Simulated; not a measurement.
## How SnS absorbs and reflects light

Aim: the dielectric function of SnS, and the optical constants that follow from it.

Main program and level: unnamed code; DFT, PBE, plane-wave PAW, default files, scalar-relativistic, independent-particle optical response without local fields.

## Step 1: Set-up

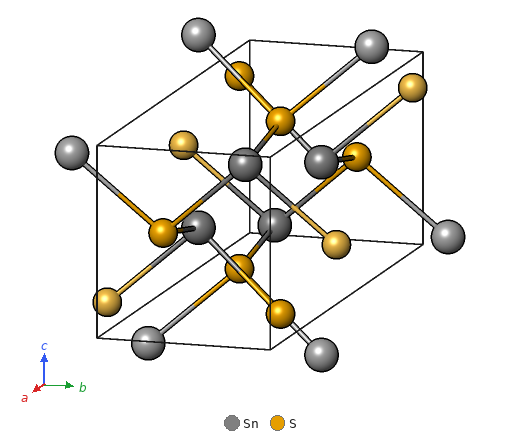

Start, viewed slightly off an axis; tin grey, sulfur orange. Some periodic images of atoms are drawn too.

As a file:

```cif
data_structure
_symmetry_space_group_name_H-M 'Pnma'
_symmetry_Int_Tables_number 62
_cell_length_a 11.2000
_cell_length_b 3.9870
_cell_length_c 4.3340
_cell_angle_alpha 90.000
_cell_angle_beta 90.000
_cell_angle_gamma 90.000
_cell_volume 193.53
loop_
_atom_site_label
_atom_site_type_symbol
_atom_site_symmetry_multiplicity
_atom_site_Wyckoff_symbol
_atom_site_fract_x
_atom_site_fract_y
_atom_site_fract_z
_atom_site_occupancy
Sn1 Sn 4 c 0.88060 0.75000 0.88020 1
S1 S 4 c 0.14920 0.75000 0.52070 1
```

## Step 2: Spectrum

The spectrum is a sum over vertical transitions between filled and empty bands at the fixed density, so many empty bands are needed.

Input file input.yaml:

```yaml
crystal:
  lattice:
    - [11.2, 0.0, 0.0]
    - [0.0, 3.987, 0.0]
    - [0.0, 0.0, 4.334]
  atoms:
    - { symbol: Sn, position: [0.8806, 0.75, 0.8802] }
    - { symbol: Sn, position: [0.6194, 0.25, 0.3802] }
    - { symbol: Sn, position: [0.3806, 0.75, 0.6198] }
    - { symbol: Sn, position: [0.1194, 0.25, 0.1198] }
    - { symbol: S, position: [0.1492, 0.75, 0.5207] }
    - { symbol: S, position: [0.3508, 0.25, 0.0207] }
    - { symbol: S, position: [0.6492, 0.75, 0.9793] }
    - { symbol: S, position: [0.8508, 0.25, 0.4793] }
kpoints:
  mp_grid: { grid: [2, 6, 5] }
scf:
  occupations: { method: fixed }
hamiltonian:
  xc: pbe
  pseudopotentials: { kind: paw }
output:
  optics:
    e_range: [0, 20]
    de: 0.05
    sigma: 0.1
    nscf_kmesh: { grid: [4, 6, 6] }
    bands: { spectra_wanted_up_to: 20 }
```

The run is started by

```bash
$ dft run input.yaml --threads 8 --pin off --max-ram 16384MiB --backend cpu --events-out ev --progress --plain --runs-dir out
```

Numbers of over 12 decimals in the logs are rounded to 6 here.

The log of the run:

```text
Engine: dft, aarch64-unknown-linux-gnu
Pseudopotentials: kind: paw
Pseudopotential: Sn, paw, valence charge 14, recommended cutoff 420 eV (normal), Sn.paw
Pseudopotential: S, paw, valence charge 6, recommended cutoff 420 eV (normal), S.paw
Functional definition: PBE
  parameter kappa = 0.804
  parameter beta = 0.066725
  exchange = pbe_x(kappa = kappa, mu = beta*pi^2/3)
  correlation = pbe_c(beta = beta)
Crystal: 8 atoms, lattice volume = 193.532 Å³
Basis set: ecut = 420 eV, 3783 PW (Γ)
Bands: 48, of which v1, the nominal top of the filled ones, is band 40 counted from 1 (39 counted from 0)
Symmetry: 8 space group operations
Space group: Pnma (ITA 62), of the structure as read, at distance tolerance 5.8e-5 Å
k-points: 24 of 60
Non-local potential: Sn, projectors of the file, l = 0: 2, l = 1: 2, l = 2: 2, l = 3: 2
Non-local potential: S, projectors of the file, l = 0: 2, l = 1: 2, l = 2: 2
PAW form: soft (Blöchl's): semilocal exchange-correlation on the pseudo side does not see the compensation charge
PAW one-centre angular grid: Sn, 590 points (default); XC on 64 Gauss nodes
PAW one-centre angular grid: S, 110 points (default); XC on 64 Gauss nodes
Initial density: superposition of atomic densities (neutral atoms: chi_scale 0, normalization atom), corrected by the library's trained network
Initial wavefunctions: pseudopotential atomic-orbital guess
Functional: x = pbe(κ = 0.804, μ = 0.219515), c = pbe(β = 0.066725)
SCF iter   1: F=—  HF=-27708.662853 eV  |F-HF|=—  |Δ(HF+E_count)|=         —  Δρ=1.59e-3  dr2=7.28e-3  ethr=1.77e-3  ⟨swp⟩=4.8  Hψ=3922  notcnv=0  defer=132
preconditioner: auto → Resta (q_TF=auto, 2.355 Å⁻¹)  ε∞=3.2  [insulator: Δε(μ)=0.833 eV  Ē_g=16.259 eV  n_scr=48 (ndim 8)  ℏωp=23.9 eV  f_vac=0.000  ε∞_Penn≈3.2]
SCF iter   2: F=—  HF=-27708.659201 eV  |F-HF|=—  |Δ(HF+E_count)|=   3.65e-3  Δρ=7.03e-4  dr2=7.10e-4  ethr=9.11e-6  ⟨swp⟩=2.9  Hψ=2401  notcnv=0  defer=138
SCF iter   3: F=—  HF=-27708.659527 eV  |F-HF|=—  |Δ(HF+E_count)|=   3.27e-4  Δρ=3.40e-4  dr2=1.51e-4  ethr=8.88e-7  ⟨swp⟩=2.4  Hψ=1953  notcnv=0  defer=138
SCF iter   4: F=—  HF=-27708.659706 eV  |F-HF|=—  |Δ(HF+E_count)|=   1.79e-4  Δρ=7.65e-5  dr2=8.89e-6  ethr=1.88e-7  ⟨swp⟩=2.0  Hψ=1470  notcnv=0  defer=105
SCF iter   5: F=—  HF=-27708.659713 eV  |F-HF|=—  |Δ(HF+E_count)|=   6.87e-6  Δρ=1.19e-5  dr2=2.32e-7  ethr=1.11e-8  ⟨swp⟩=2.9  Hψ=2006  notcnv=0  defer=76
SCF iter   6: F=—  HF=-27708.659714 eV  |F-HF|=—  |Δ(HF+E_count)|=   5.92e-7  Δρ=3.87e-6  dr2=2.30e-8  ethr=2.90e-10  ⟨swp⟩=2.0  Hψ=2046  notcnv=0  defer=66
SCF iter   7: F=—  HF=-27708.659714 eV  |F-HF|=—  |Δ(HF+E_count)|=   2.31e-8  Δρ=6.48e-7  dr2=8.03e-10  ethr=2.88e-11  ⟨swp⟩=2.0  Hψ=1805  notcnv=0  defer=66
SCF iter   8: F=—  HF=-27708.659714 eV  |F-HF|=—  |Δ(HF+E_count)|=  7.28e-10  Δρ=1.87e-7  dr2=6.36e-11  ethr=1.00e-12  ⟨swp⟩=2.1  Hψ=1925  notcnv=0  defer=66
SCF iter   9: F=-27708.659714 eV  HF=-27708.659714 eV  |F-HF|=7.28e-12  |Δ(HF+E_count)|=  5.46e-11  Δρ=3.51e-8  dr2=2.13e-12  ethr=1.00e-12  ⟨swp⟩=10.8  Hψ=4890  notcnv=0
SCF 1 converged in 9 iterations: F = -27708.659714 eV  dr2 = 2.13e-12
  greatest PAW one-centre occupation: 0.992 electrons in one spin orbital (limit 2), on the Sn atom at site 3 (counted from 0), in its partial waves of l = 2
NSCF: frozen V_eff on 48 k-points
output.optics: what the bands over the 133 summed would add to eps1, eps2 and the energy-loss function is held between a lower and an upper bound (7 Lanczos steps). eps1, eps2 and their loss function (loss_summed_bands) are given on every row as the summed bands alone make them. Along an axis, on a row where the two bounds hold the loss function to about 1 % of the greater of itself and 0.5 % of |1/eps|, its cell (loss_completed) is given, with the completed eps1 and eps2 that it is formed of (a cell that is left empty reads nan in the table and null in the record). The two bounds hold it so along every axis on all 401 rows up to 20.000 eV. [rest of the remark cut]
SCF converged after 9 iterations
Free energy (F): -27708.659714 eV
Harris-Foulkes:  -27708.659714 eV  (|F-HF|=7.28e-12)
Internal energy: -27708.659714 eV  (E = F + TS)
E sigma→0 (E₀):  -27708.659714 eV
Fermi energy:    8.232966 eV
--- Per-component energies (eV) ---
  E_band       = -404.415170
  E_kinetic    = 1169.335610
  E_local      = -4299.845453  (includes V_loc(G=0)·N_el)
  E_nonlocal   = -16.169841
  E_hartree    = 2451.396835
  E_xc         = -1921.442105
  E_vxc        = -736.188148  (∫ρ·V_xc dr)
  E_paw        = -18936.464114  (= ΣΔE_a)
  E_vpaw       = -1424.341006  (= ΣTr[D̂ρ^β])
  E_aug_tail   = 0.000005  (compensation charges beyond the density's cutoff)
  E_ewald      = -6155.470652
  E_smearing   = -0.000000  (= −TS)
  E_closure    = 0.000000  (closes the sum)
  Σ components = -27708.659714   (vs F -27708.659714, Δ=0.00e0)
--- Band table (eV; the first three rows and the last of 24) ---
  k-point 0: bands = [... 36 lower, 6.3706, 7.0902, 7.4856, 7.7480, 9.2227, 11.2097, 11.2554, 11.3257, ... 4 higher]
  k-point 1: bands = [... 36 lower, 6.7493, 7.0651, 7.7352, 7.7737, 9.4954, 10.1306, 11.1425, 11.1741, ... 4 higher]
  k-point 2: bands = [... 36 lower, 6.9378, 7.8432, 7.8440, 8.2330, 9.5372, 9.8691, 10.3816, 10.3977, ... 4 higher]
  k-point 23: bands = [... 36 lower, 6.6155, 6.6155, 6.6155, 6.6155, 10.9675, 10.9675, 10.9675, 10.9675, ... 4 higher]
```

Elapsed: 1.9 min, on 8 threads of Arm Neoverse V1, shared host; peak memory 3.6 GiB; 14 min of CPU time.

This step gave:

| Quantity | Value |
| --- | --- |
| electronic dielectric constant ε∞, mean over x, y and z (by symmetry where fewer were run) | 16.13 |
| absorption onset, first axis (α over 10⁴ cm⁻¹, or the direct gap if that lies higher) | 1.277 eV |
| main peak of Im epsilon, first axis | 2.109 eV |
| centre of weight of the strongest loss peak in the window | 16.62 eV |
| photocurrent from vertical transitions in a film 500 nm thick on a perfect mirror (two passes), AM1.5G, no front reflection, all carriers collected | 46.74 mA/cm² |
| least direct gap on the mesh | 0.9799 eV |
| bands summed | 133 |
| spectra valid up to | 27.81 eV |
| program's estimate of the k-sum error in Im epsilon | 0.09 % |
| electrons in the f-sum | 55.20 |

The Im ε has structure finer than the step of the table below, so its rows give means over 1 eV, whole bins alone (the curve runs from 0 to 20 eV). Peaks (eV: height): E ∥ x 2.1: 23.0, 3.7: 21.9; E ∥ y 2.5: 34.5; E ∥ z 3.6: 21.7.

The Im ε by photon energy; means over each step:

```csv
photon energy (eV),E ∥ x,E ∥ y,E ∥ z
1,0.419,1.81,1.44
2,16.1,18.9,12.1
3,14.0,18.5,18.5
4,17.7,15.0,17.9
5,10.3,10.5,8.65
6,7.01,7.01,6.22
7,4.02,3.79,3.67
8,3.27,2.85,2.93
9,2.79,2.53,2.78
10,2.11,1.82,2.38
11,1.35,1.22,1.64
12,0.875,0.908,0.960
13,0.615,0.699,0.738
14,0.536,0.535,0.562
15,0.406,0.402,0.406
16,0.330,0.313,0.332
17,0.258,0.252,0.275
18,0.208,0.201,0.190
19,0.155,0.151,0.148
```

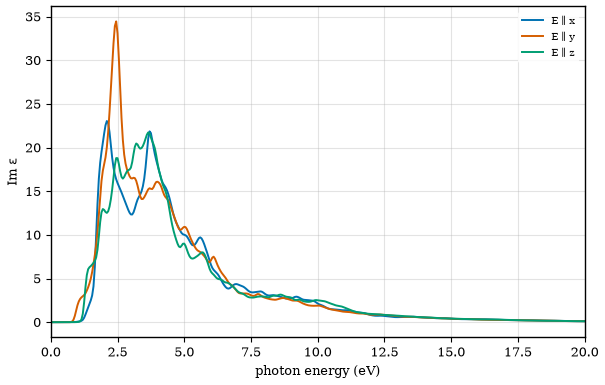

Im ε against photon energy.

The Re ε by photon energy:

```csv
photon energy (eV),E ∥ x,E ∥ y,E ∥ z
0,15.5,17.5,15.4
1,18.2,21.7,18.4
2,20.7,25.9,18.8
3,8.40,3.09,11.6
4,-0.291,0.835,-3.09
5,-2.88,-2.91,-3.63
6,-4.97,-3.27,-4.12
7,-2.49,-3.58,-2.87
8,-2.14,-2.28,-1.40
9,-1.53,-1.86,-1.50
10,-2.02,-1.57,-1.28
11,-1.36,-1.29,-1.61
12,-1.15,-0.897,-1.03
13,-0.613,-0.669,-0.701
14,-0.420,-0.410,-0.443
15,-0.239,-0.218,-0.229
16,-0.0101,-0.0503,-0.0404
17,0.0950,0.113,0.0820
18,0.229,0.231,0.213
19,0.331,0.330,0.340
20,0.455,0.451,0.463
```

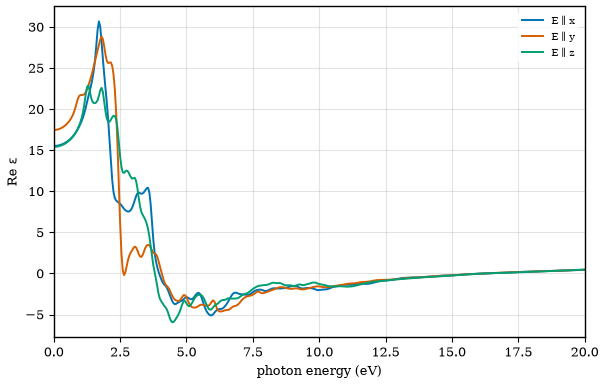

Re ε, plotted against photon energy.

Table of loss function −Im 1/ε at q → 0 by energy loss; read off at these points:

```csv
energy loss (eV),E ∥ x,E ∥ y,E ∥ z
0.0,0,0,0
2.0,0.0241,0.0182,0.0247
4.0,0.0557,0.0620,0.0534
6.0,0.0968,0.116,0.115
8.0,0.214,0.214,0.278
10.0,0.247,0.312,0.316
12.0,0.408,0.557,0.483
14.0,1.16,1.18,1.10
16.0,2.98,3.15,3.03
16.4,3.18,3.62,3.16
17.0,3.44,3.29,3.38
18.0,2.18,2.15,2.33
20.0,0.484,0.530,0.503
```

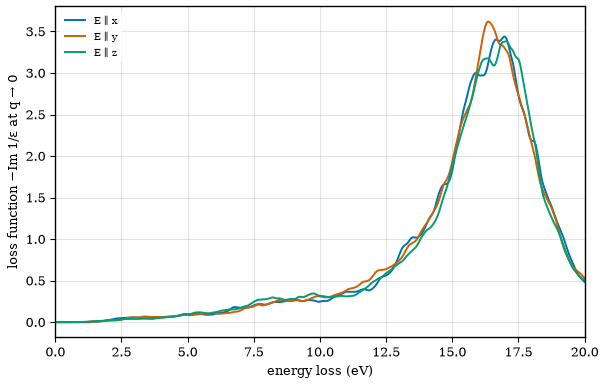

Loss function −Im 1/ε at q → 0, plotted against energy loss.

The reflectivity at normal incidence has structure finer than the step of the table below, so its rows give means over 1 eV, whole bins alone (the curve runs from 0 to 20 eV). Peaks (eV: height): E ∥ x 2.1: 51.2, 4.5: 53.3, 6.0: 56.6, 12.0: 54.2; E ∥ y 2.5: 59.1, 6.6: 57.0, 10.4: 49.1; E ∥ z 4.5: 57.7, 6.0: 54.3, 11.3: 51.2.

The reflectivity at normal incidence by photon energy; means over each step:

```csv
photon energy (eV),E ∥ x (%),E ∥ y (%),E ∥ z (%)
1,39.1,41.5,39.3
2,48.8,51.4,44.9
3,42.3,49.8,47.5
4,51.5,48.7,54.9
5,49.9,51.3,51.4
6,54.4,52.6,51.0
7,47.2,54.2,48.7
8,43.0,46.2,37.5
9,41.3,43.9,38.0
10,47.6,46.6,38.0
11,48.2,48.2,47.1
12,51.3,44.9,47.7
13,45.6,43.1,43.5
14,39.5,39.7,40.5
15,35.2,35.1,36.2
16,25.9,27.9,26.9
17,19.1,18.1,19.7
18,11.7,11.5,12.7
19,7.31,7.09,6.91
```

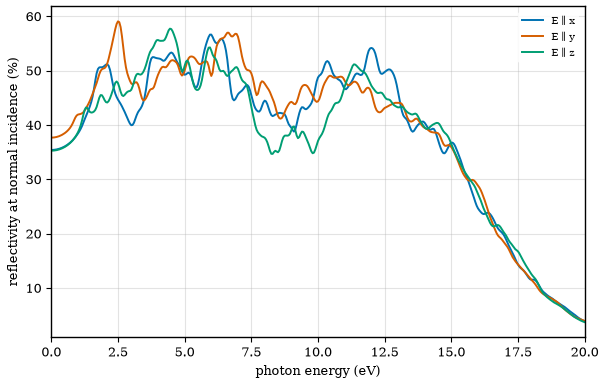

Reflectivity at normal incidence, plotted against photon energy.

Values under 1 per cm are given as 1. Absorption coefficient against photon energy:

```csv
photon energy (eV),E ∥ x (1/cm),E ∥ y (1/cm),E ∥ z (1/cm)
0.00,1,1,1
2.00,4.4e5,3.4e5,2.9e5
4.00,1.2e6,1.1e6,1.3e6
6.00,1.6e6,1.4e6,1.4e6
8.00,1.4e6,1.4e6,1.2e6
10.00,1.6e6,1.4e6,1.5e6
12.00,1.4e6,1.3e6,1.3e6
14.00,1.0e6,1.0e6,1.1e6
16.00,6.7e5,6.9e5,7.0e5
18.00,3.8e5,3.5e5,3.5e5
20.00,1.6e5,1.7e5,1.7e5
```

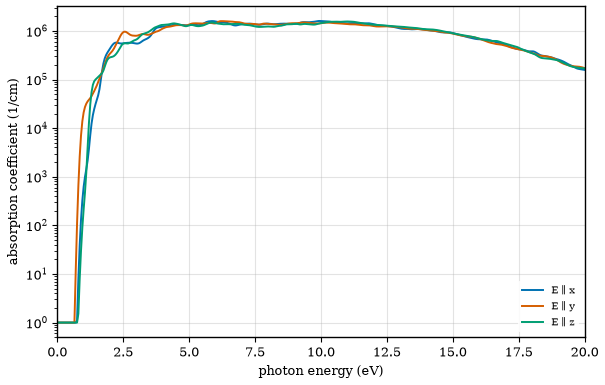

Absorption coefficient against photon energy.

From ε follow the optical constants at some laser and lamp lines:

```csv
wavelength (nm),n x,k x,R (%) x,1/α x,n y,k y,R (%) y,1/α y
1550,4.13,0.000,37.2,over 1 mm,4.47,0.008,40.3,15 µm
1064,4.44,0.022,40.0,3.8 µm,4.69,0.308,42.2,275 nm
633,5.13,2.023,50.7,25 nm,5.39,1.620,50.4,31 nm
450,3.43,2.046,42.4,18 nm,3.17,3.006,52.0,12 nm
365,3.73,2.006,43.5,14 nm,2.92,2.419,45.0,12 nm
308,2.93,3.016,52.2,8.1 nm,2.88,2.785,49.5,8.8 nm
193,1.02,2.258,55.7,6.8 nm,1.15,2.415,56.0,6.4 nm
```

Rows near the edge hang on the gap, which this functional as a rule makes too small, and phonon-assisted absorption is left out.

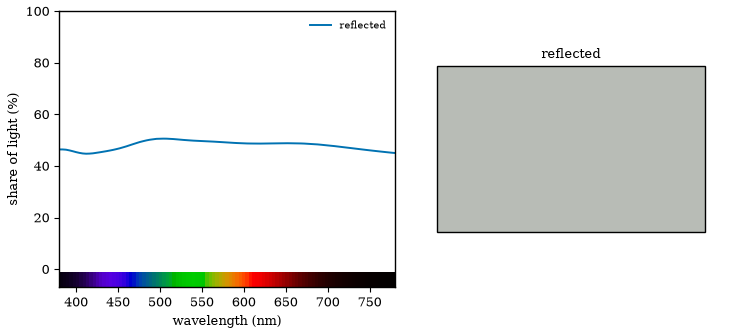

Light reflected across the visible range, with the colour that it makes of daylight (sRGB).

A polished face would reflect 49 % of daylight and look light grey (CIE x = 0.314, y = 0.336 under D65).

The f-sum over the summed bands holds 55.2 of the cell's 80 electrons outside the frozen cores. Up to 20 eV the strength has a mean oscillator energy of 4.2 eV, well above the main peak, so higher transitions carry much of it.

## Step 3: Outcome

* electronic dielectric constant ε∞, mean over x, y and z (by symmetry where fewer were run) (independent particles): 16.1
* absorption onset, first axis (α over 10⁴ cm⁻¹, or the direct gap if that lies higher): 1.28 eV
* main peak of Im epsilon, first axis: 2.11 eV
* centre of weight of the strongest loss peak in the window, first axis: 16.6 eV
* photocurrent from vertical transitions in a film 500 nm thick on a perfect mirror (two passes), AM1.5G, no front reflection, all carriers collected: 46.7 mA/cm²

What this shows: At this level (PBE, independent particles) SnS has a mean ε∞ = 16.1 and n = 4.13 at 1550 nm (E ∥ x); absorption sets in near 1.3 eV, and Im ε peaks at 2.1 eV (E ∥ x). The absorption coefficient passes 10⁴ cm⁻¹ at 1.28 eV, in the infrared, so it absorbs across the visible. Distinct maxima of Im ε, read by a parabola through the highest points, lie at 2.11 eV (23) and 3.72 eV (22) for E ∥ x. The static values by axis are 15.52 (x), 17.47 (y), 15.41 (z). The f-sum over the summed bands holds 55.2 of the cell's 80 electrons outside the frozen cores. Up to 20 eV the strength has a mean oscillator energy of 4.2 eV, well above the main peak, so higher transitions carry much of it. A polished face would reflect 49 % of daylight and look light grey (CIE x = 0.314, y = 0.336 under D65). Excitons and phonon-assisted transitions are missing, and so are local fields; PBE gaps are as a rule too small, which pulls the onset down and ε∞ up. In the base run ε includes the program's bounded estimate of what the bands above those summed add. Spin-orbit coupling is left out although heavy atoms are present.

[Logs are printed without paths, hosts, clocks, repeated set-up lines and the standing remarks that a program may print on its own settings, such as how far it seeks lower states.]

[Hosts, paths, dates, database ids (printed as entryN), source tags and the programs' standing remarks are cut or masked in the printed files.]
